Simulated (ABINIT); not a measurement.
## GeSe (Pnma): changed settings of a GW run in ABINIT

Aim: change inputs of a GW run on GeSe (Pnma) and see what moves.

Calculated with ABINIT 10.8.3; PBE and many-body steps on it, plane waves.

The database entry behind the starting cell differs from later determinations by our own check (about 0.3 % short), so it need not match the best structure at ambient conditions.

**1. Set-up**

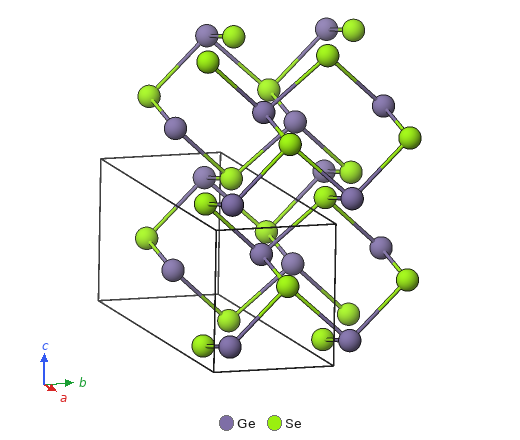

The starting structure, seen slightly off an axis (germanium purple, selenium green). 1×2×2 cells are drawn. Some periodic images of atoms are drawn too.

Coordinates:

```cif
data_structure
_symmetry_space_group_name_H-M 'P 1'
_symmetry_Int_Tables_number 1
_cell_length_a 10.7900
_cell_length_b 3.8200
_cell_length_c 4.3800
_cell_angle_alpha 90.000
_cell_angle_beta 90.000
_cell_angle_gamma 90.000
_cell_volume 180.53
loop_
_atom_site_label
_atom_site_type_symbol
_atom_site_fract_x
_atom_site_fract_y
_atom_site_fract_z
_atom_site_occupancy
Ge1 Ge 0.12100 0.75000 0.89400 1
Ge2 Ge 0.62100 0.75000 0.60600 1
Ge3 Ge 0.37900 0.25000 0.39400 1
Ge4 Ge 0.87900 0.25000 0.10600 1
Se5 Se 0.85200 0.75000 0.49700 1
Se6 Se 0.35200 0.75000 0.00300 1
Se7 Se 0.64800 0.25000 0.99700 1
Se8 Se 0.14800 0.25000 0.50300 1
```

The cell and positions come from the Crystallography Open Database and are kept as given unless a step says otherwise.

**2. Screening, 1×2×2 mesh, 152 bands, screening to 87.1 eV**

This step: ABINIT 10.8.3; RPA screening on PBE, plane waves, norm-conserving pseudopotentials.

The RPA dielectric matrix is built and inverted for each q.

File run.abi:

```
acell 3*1.0 Angstrom
rprim 
  10.790000000000 0.000000000000 0.000000000000
  0.000000000000 3.820000000000 0.000000000000
  0.000000000000 0.000000000000 4.380000000000
ntypat 2
znucl 32 34
natom 8
typat 1 1 1 1 2 2 2 2
xred 
  0.121000000000 0.750000000000 0.894000000000
  0.621000000000 0.750000000000 0.606000000000
  0.379000000000 0.250000000000 0.394000000000
  0.879000000000 0.250000000000 0.106000000000
  0.852000000000 0.750000000000 0.497000000000
  0.352000000000 0.750000000000 0.003000000000
  0.648000000000 0.250000000000 0.997000000000
  0.148000000000 0.250000000000 0.503000000000
pp_dirpath "pseudos"
pseudos "Ge.upf, Se.upf"
ecut 56
ngkpt 1 2 2
nshiftk 1
shiftk 0 0 0
kptopt 1
chksymbreak 0
istwfk *1
occopt 1
irdwfk 1
optdriver 3
nband 152
ecuteps 3.2
inclvkb 2
awtr 1
symchi 1
indata_prefix "in"
outdata_prefix "out"
tmpdata_prefix "tmp"
```

The run is started by

```console
$ OMP_NUM_THREADS=1 mpirun -n 16 abinit run.abi > log
```

Log:

```text
.Version 10.8.3 of ABINIT. v10.8.2 released Aug 2026.

 Symmetries : space group Pn m a (# 62); Bravais oP (primitive ortho.)
[... echo of the input left out ...]
== DATASET  1 ==================================================================
-   mpi_nproc: 16, omp_nthreads: 1 (-1 if OMP is not activated)

--- !DatasetInfo
iteration_state: {dtset: 1, }
dimensions: {natom: 8, nkpt: 4, mband: 152, nsppol: 1, nspinor: 1, nspden: 1, mpw: 24448, }
cutoff_energies: {ecut:  56.0, pawecutdg:  -1.0, }
electrons: {nelect:   1.84000000E+02, charge:   0.00000000E+00, occopt:   1.00000000E+00, tsmear:   1.00000000E-02, }

 SCREENING: Calculation of the susceptibility and dielectric matrices

 Based on a program developped by R.W. Godby, V. Olevano, G. Onida, and L. Reining.
 Incorporated in ABINIT by V. Olevano, G.-M. Rignanese, and M. Torrent.
.Using double precision arithmetic ; gwpc =  8

[... cell and pseudopotentials left out ...]
--------------------------------------------------------------------------------

 ==== K-mesh for the wavefunctions ====
 Number of points in the irreducible wedge :     4
[... list of points left out ...]
 Together with  8 symmetry operations and time-reversal symmetry
 yields     4 points in the full Brillouin Zone.

 ==== Q-mesh for the screening function ====
 Number of points in the irreducible wedge :     4
[... list of points left out ...]
 Together with  8 symmetry operations and time-reversal symmetry
 yields     4 points in the full Brillouin Zone.

 setmesh: FFT mesh size selected  =    90x   32x   36
          total number of points  =       103680

 vcoul_init : cutoff-mode = AUXILIARY_FUNCTION
 q-points for optical limit:   1
     1)      0.000010    0.000020    0.000030

- screening: taking advantage of time-reversal symmetry
- Maximum band index for partially occupied states nbvw = 92
- Remaining bands to be divided among processors   nbcw = 60
- Number of bands treated by each node ~3

 Number of electrons calculated from density =  184.0000; Expected =  184.0000
 average of density, n =  0.151030
 r_s =    1.1649
 omega_plasma =   37.4875 [eV]

 calculating chi0 at frequencies [eV] :
  1    0.000000E+00    0.000000E+00
  2    0.000000E+00    3.748752E+01

--------------------------------------------------------------------------------
  q-point number  1        q = ( 0.000000, 0.000000, 0.000000) [r.l.u.]
--------------------------------------------------------------------------------
[... chi0 elements left out ...]
 For q-point:  0.000010 0.000020 0.000030
  dielectric constant =  15.4413
  dielectric constant without local fields =  18.0384

  Average fulfillment of the sum rule on Im[epsilon] for q-point    1 :     17.87  [%]
[... wings left out ...]
  q-point number  2        q = ( 0.000000, 0.500000, 0.000000) [r.l.u.]
--------------------------------------------------------------------------------
[... chi0 elements left out ...]
  Average fulfillment of the sum rule on Im[epsilon] for q-point    2 :     17.51  [%]

 [... 2 further q-points ...]
```

It took 56 s on 16 MPI ranks of Arm Neoverse V2, shared host; peak memory 16 GiB.

This step gave:

| Item | Value |
| --- | --- |
| ε∞ with local fields, on this mesh, along the program's q direction | 15.44 |
| the same without local fields | 18.04 |
| plasma frequency | 37.49 eV |
| plane waves in the screening matrix | 335 |

Local fields lower ε∞ by 14 %. On a Γ-centred mesh this coarse the value itself is usually too large, while a short band sum pulls it down.

**3. Base**

The self-energy is evaluated for the states that the input lists, and the levels follow from it, in one-shot runs by the linearised quasiparticle equation.

This step: G0W0 on PBE, plane waves, norm-conserving pseudopotentials.

run.abi: that of step 2 with these lines changed.

```diff
@@ -29,8 +29,15 @@
 irdwfk 1
-optdriver 3
+optdriver 4
 nband 152
+gwcalctyp 0
+ecutsigx 56
+symsigma 1
+nkptgw 1
+kptgw 
+  0.0000000000 0.0000000000 0.0000000000
+bdgw 
+  91 94
 ecuteps 3.2
-inclvkb 2
-awtr 1
-symchi 1
+irdscr 1
+ppmodel 1
 indata_prefix "in"
```

Log:

```text
.Version 10.8.3 of ABINIT. v10.8.2 released Aug 2026.

 Symmetries : space group Pn m a (# 62); Bravais oP (primitive ortho.)
[... echo of the input left out ...]
== DATASET  1 ==================================================================
-   mpi_nproc: 16, omp_nthreads: 1 (-1 if OMP is not activated)

--- !DatasetInfo
iteration_state: {dtset: 1, }
dimensions: {natom: 8, nkpt: 4, mband: 152, nsppol: 1, nspinor: 1, nspden: 1, mpw: 24448, }
cutoff_energies: {ecut:  56.0, pawecutdg:  -1.0, }
electrons: {nelect:   1.84000000E+02, charge:   0.00000000E+00, occopt:   1.00000000E+00, tsmear:   1.00000000E-02, }

 SIGMA: Calculation of the GW corrections

 Based on a program developped by R.W. Godby, V. Olevano, G. Onida, and L. Reining.
 Incorporated in ABINIT by V. Olevano, G.-M. Rignanese, and M. Torrent.
.Using double precision arithmetic ; gwpc =  8

[... cell and pseudopotentials left out ...]
--------------------------------------------------------------------------------

 ==== K-mesh for the wavefunctions ====
 Number of points in the irreducible wedge :     4
[... list of points left out ...]
 Together with  8 symmetry operations and time-reversal symmetry
 yields     4 points in the full Brillouin Zone.

 ==== Q-mesh for screening function ====
 Number of points in the irreducible wedge :     4
[... list of points left out ...]
 Together with  8 symmetry operations and time-reversal symmetry
 yields     4 points in the full Brillouin Zone.

 vcoul_init : cutoff-mode = AUXILIARY_FUNCTION
 q-points for optical limit:   1
     1)      0.000010    0.000020    0.000030
 setmesh: FFT mesh size selected  =   144x   50x   60
          total number of points  =       432000

 Number of electrons calculated from density =  184.0000; Expected =  184.0000
 average of density, n =  0.151030
 r_s =    1.1649
 omega_plasma =   37.4875 [eV]

 === KS Band Gaps ===
  >>>> For spin  1
   Minimum direct gap =   0.7378 [eV], located at k-point      :   0.0000  0.0000  0.0000
   Fundamental gap    =   0.7378 [eV], Top of valence bands at :   0.0000  0.0000  0.0000
                                       Bottom of conduction at :   0.0000  0.0000  0.0000
 SIGMA fundamental parameters:
 PLASMON POLE MODEL  1
 number of plane-waves for SigmaX                24355
 number of plane-waves for SigmaC and W            335
 number of plane-waves for wavefunctions         24355
 number of bands                                   152
 number of independent spin polarizations            1
 number of spinorial components                      1
 number of k-points in IBZ                           4
 number of q-points in IBZ                           4
 number of symmetry operations                       8
 number of k-points in BZ                            4
 number of q-points in BZ                            4
 number of frequencies for dSigma/dE                 9
 frequency step for dSigma/dE [eV]                0.25
 number of omega for Sigma on real axis              0
 max omega for Sigma on real axis  [eV]           0.00
 zcut for avoiding poles [eV]                     0.10

 EPSILON^-1 parameters (SCR file):
 dimension of the eps^-1 matrix on file            335
 dimension of the eps^-1 matrix used               335
 number of plane-waves for wavefunctions         24355
 number of bands                                   152
 number of q-points in IBZ                           4
 number of frequencies                               2
 number of real frequencies                          1
 number of imag frequencies                          1

 matrix elements of self-energy operator (all in [eV])

 Perturbative Calculation

--- !SelfEnergy_ee
iteration_state: {dtset: 1, }
kpoint     : [   0.000,    0.000,    0.000, ]
spin       : 1
KS_gap     :    0.738
QP_gap     :    1.009
Delta_QP_KS:    0.271
data: !SigmaeeData |
     Band     E0 <VxcDFT>   SigX SigC(E0)      Z dSigC/dE  Sig(E)    E-E0       E
       91   5.337 -13.590 -15.847   2.578   0.783  -0.278 -13.339   0.251   5.587
       92   6.069 -14.205 -16.095   2.370   0.784  -0.275 -13.828   0.377   6.446
       93   6.807 -11.473  -7.534  -3.123   0.795  -0.258 -10.824   0.649   7.455
       94   8.824 -11.330  -7.057  -3.435   0.793  -0.261 -10.666   0.664   9.489

== END DATASET(S) ==============================================================
================================================================================

 -outvars: echo values of variables after computation  --------
           etotal      0.0000000000E+00
            nband         152
             nkpt           4
          spgroup          62
 [... the other variables as echoed above ...]

 Calculation completed.
```

The job ended after 7 s (16 MPI ranks; peak memory 3.2 GiB; 1.8 min of CPU time).

Numbers from this step:

```
G0W0 gap on the points computed              : 1.009 eV
starting gap on the mesh                     : 0.7380 eV
k of the valence top                         : 0, 0, 0
k of the conduction bottom                   : 0, 0, 0
Z at the valence top                         : 0.784
Z at the conduction bottom                   : 0.795
least direct G0W0 gap on the computed points : 1.009 eV
```

The gap on the mesh goes from 0.74 eV to 1.01 eV, a correction of +0.27 eV.

**4. Fewer bands in the self-energy**

run.abi: that of step 3 with these lines changed.

```diff
@@ -30,3 +30,3 @@
 optdriver 4
-nband 152
+nband 112
 gwcalctyp 0
```

Log:

```text
.Version 10.8.3 of ABINIT. v10.8.2 released Aug 2026.

 Symmetries : space group Pn m a (# 62); Bravais oP (primitive ortho.)
[... echo of the input left out ...]
== DATASET  1 ==================================================================
-   mpi_nproc: 16, omp_nthreads: 1 (-1 if OMP is not activated)

--- !DatasetInfo
iteration_state: {dtset: 1, }
dimensions: {natom: 8, nkpt: 4, mband: 112, nsppol: 1, nspinor: 1, nspden: 1, mpw: 24448, }
cutoff_energies: {ecut:  56.0, pawecutdg:  -1.0, }
electrons: {nelect:   1.84000000E+02, charge:   0.00000000E+00, occopt:   1.00000000E+00, tsmear:   1.00000000E-02, }

 SIGMA: Calculation of the GW corrections

 Based on a program developped by R.W. Godby, V. Olevano, G. Onida, and L. Reining.
 Incorporated in ABINIT by V. Olevano, G.-M. Rignanese, and M. Torrent.
.Using double precision arithmetic ; gwpc =  8

[... cell and pseudopotentials left out ...]
--------------------------------------------------------------------------------

 ==== K-mesh for the wavefunctions ====
 Number of points in the irreducible wedge :     4
[... list of points left out ...]
 Together with  8 symmetry operations and time-reversal symmetry
 yields     4 points in the full Brillouin Zone.

 ==== Q-mesh for screening function ====
 Number of points in the irreducible wedge :     4
[... list of points left out ...]
 Together with  8 symmetry operations and time-reversal symmetry
 yields     4 points in the full Brillouin Zone.

 vcoul_init : cutoff-mode = AUXILIARY_FUNCTION
 q-points for optical limit:   1
     1)      0.000010    0.000020    0.000030
 setmesh: FFT mesh size selected  =   144x   50x   60
          total number of points  =       432000

 Number of electrons calculated from density =  184.0000; Expected =  184.0000
[...]
number of k-points in IBZ                           4
 number of q-points in IBZ                           4
 number of symmetry operations                       8
 number of k-points in BZ                            4
 number of q-points in BZ                            4
 number of frequencies for dSigma/dE                 9
 frequency step for dSigma/dE [eV]                0.25
 number of omega for Sigma on real axis              0
 max omega for Sigma on real axis  [eV]           0.00
 zcut for avoiding poles [eV]                     0.10

 EPSILON^-1 parameters (SCR file):
 dimension of the eps^-1 matrix on file            335
 dimension of the eps^-1 matrix used               335
 number of plane-waves for wavefunctions         24355
 number of bands                                   152
 number of q-points in IBZ                           4
 number of frequencies                               2
 number of real frequencies                          1
 number of imag frequencies                          1

 matrix elements of self-energy operator (all in [eV])

 Perturbative Calculation

--- !SelfEnergy_ee
iteration_state: {dtset: 1, }
kpoint     : [   0.000,    0.000,    0.000, ]
spin       : 1
KS_gap     :    0.738
QP_gap     :    1.120
Delta_QP_KS:    0.382
data: !SigmaeeData |
     Band     E0 <VxcDFT>   SigX SigC(E0)      Z dSigC/dE  Sig(E)    E-E0       E
       91   5.337 -13.590 -15.847   3.245   0.794  -0.260 -12.805   0.784   6.121
       92   6.069 -14.205 -16.095   3.042   0.796  -0.256 -13.287   0.918   6.987
       93   6.807 -11.473  -7.534  -2.334   0.810  -0.234 -10.173   1.300   8.107
       94   8.824 -11.330  -7.057  -2.519   0.812  -0.232  -9.906   1.424  10.248

== END DATASET(S) ==============================================================
================================================================================

 -outvars: echo values of variables after computation  --------
           etotal      0.0000000000E+00
            nband         112
             nkpt           4
          spgroup          62
 [... the other variables as echoed above ...]

 Calculation completed.
```

The job ended after 7.4 s (16 MPI ranks; peak memory 3.3 GiB).

This step gave:

| Property | Result |
| --- | --- |
| G0W0 gap on the points computed | 1.120 eV |
| starting gap on the mesh | 0.7380 eV |
| k of the valence top | 0, 0, 0 |
| k of the conduction bottom | 0, 0, 0 |
| Z at the valence top | 0.796 |
| Z at the conduction bottom | 0.81 |
| least direct G0W0 gap on the computed points | 1.120 eV |

**5. Scissors in G**

run.abi: that of step 4 with these lines changed.

```diff
@@ -30,3 +30,3 @@
 optdriver 4
-nband 112
+nband 152
 gwcalctyp 0
@@ -42,2 +42,3 @@
 ppmodel 1
+mbpt_sciss 1.0 eV
 indata_prefix "in"
```

Log:

```text
.Version 10.8.3 of ABINIT. v10.8.2 released Aug 2026.

 Symmetries : space group Pn m a (# 62); Bravais oP (primitive ortho.)
[... echo of the input left out ...]
== DATASET  1 ==================================================================
-   mpi_nproc: 16, omp_nthreads: 1 (-1 if OMP is not activated)

--- !DatasetInfo
iteration_state: {dtset: 1, }
dimensions: {natom: 8, nkpt: 4, mband: 152, nsppol: 1, nspinor: 1, nspden: 1, mpw: 24448, }
cutoff_energies: {ecut:  56.0, pawecutdg:  -1.0, }
electrons: {nelect:   1.84000000E+02, charge:   0.00000000E+00, occopt:   1.00000000E+00, tsmear:   1.00000000E-02, }

 SIGMA: Calculation of the GW corrections

 Based on a program developped by R.W. Godby, V. Olevano, G. Onida, and L. Reining.
 Incorporated in ABINIT by V. Olevano, G.-M. Rignanese, and M. Torrent.
.Using double precision arithmetic ; gwpc =  8

[... cell and pseudopotentials left out ...]
--------------------------------------------------------------------------------

 ==== K-mesh for the wavefunctions ====
 Number of points in the irreducible wedge :     4
[... list of points left out ...]
 Together with  8 symmetry operations and time-reversal symmetry
 yields     4 points in the full Brillouin Zone.

 ==== Q-mesh for screening function ====
 Number of points in the irreducible wedge :     4
[... list of points left out ...]
 Together with  8 symmetry operations and time-reversal symmetry
 yields     4 points in the full Brillouin Zone.

 vcoul_init : cutoff-mode = AUXILIARY_FUNCTION
 q-points for optical limit:   1
     1)      0.000010    0.000020    0.000030
 setmesh: FFT mesh size selected  =   144x   50x   60
          total number of points  =       432000

 Number of electrons calculated from density =  184.0000; Expected =  184.0000
[...]
number of q-points in IBZ                           4
 number of symmetry operations                       8
 number of k-points in BZ                            4
 number of q-points in BZ                            4
 number of frequencies for dSigma/dE                 9
 frequency step for dSigma/dE [eV]                0.25
 number of omega for Sigma on real axis              0
 max omega for Sigma on real axis  [eV]           0.00
 zcut for avoiding poles [eV]                     0.10
 scissor energy [eV]                              1.00

 EPSILON^-1 parameters (SCR file):
 dimension of the eps^-1 matrix on file            335
 dimension of the eps^-1 matrix used               335
 number of plane-waves for wavefunctions         24355
 number of bands                                   152
 number of q-points in IBZ                           4
 number of frequencies                               2
 number of real frequencies                          1
 number of imag frequencies                          1

 matrix elements of self-energy operator (all in [eV])

 Perturbative Calculation

--- !SelfEnergy_ee
iteration_state: {dtset: 1, }
kpoint     : [   0.000,    0.000,    0.000, ]
spin       : 1
KS_gap     :    0.738
QP_gap     :    1.120
Delta_QP_KS:    0.383
data: !SigmaeeData |
     Band     E0 <VxcDFT>   SigX SigC(E0)      Z dSigC/dE  Sig(E)    E-E0       E
       91   5.337 -13.590 -15.847   2.638   0.785  -0.273 -13.291   0.299   5.636
       92   6.069 -14.205 -16.095   2.436   0.788  -0.270 -13.774   0.431   6.500
       93   6.807 -11.473  -7.534  -3.173   0.798  -0.254 -10.659   0.813   7.620
       94   8.824 -11.330  -7.057  -3.475   0.795  -0.258 -10.491   0.839   9.664

== END DATASET(S) ==============================================================
================================================================================

 -outvars: echo values of variables after computation  --------
           etotal      0.0000000000E+00
            nband         152
             nkpt           4
          spgroup          62
 [... the other variables as echoed above ...]

 Calculation completed.
```

It took 7 s on 16 MPI ranks; peak memory 3.1 GiB; 1.8 min of CPU time.

Numbers from this step:

```yaml
g0w0_gap_on_the_points_computed: 1.12 eV
starting_gap_on_the_mesh: 0.7380 eV
k_of_the_valence_top: 0, 0, 0
k_of_the_conduction_bottom: 0, 0, 0
z_at_the_valence_top: 0.788
z_at_the_conduction_bottom: 0.798
least_direct_g0w0_gap_on_the_computed_points: 1.12 eV
```

(Part 1 of 2 ends here.)

[Paths, hosts, dates, memory and timing lines, banners, echoed tables and standing remarks are left out of the program output.]

[Logs are printed without paths, hosts, clocks, repeated set-up lines and the standing remarks that a program may print on its own settings, such as how far it seeks lower states.]

[Runs of the session that timed out or met a known fault of the program may be left out.]

[Hosts, paths, dates, database ids (printed as entryN), source tags and the programs' standing remarks are cut or masked in the printed files.]

[G0W0 gaps are taken among the corrected bands and points alone; a level outside them can change the order at an edge.]

[Where the unnamed code stands beside ABINIT at settings called matched, ABINIT's density can come from a denser mesh and the files from another edition; pairs whose starting gaps differed by over 0.03 eV were left out, so agreement reads better than it is.]
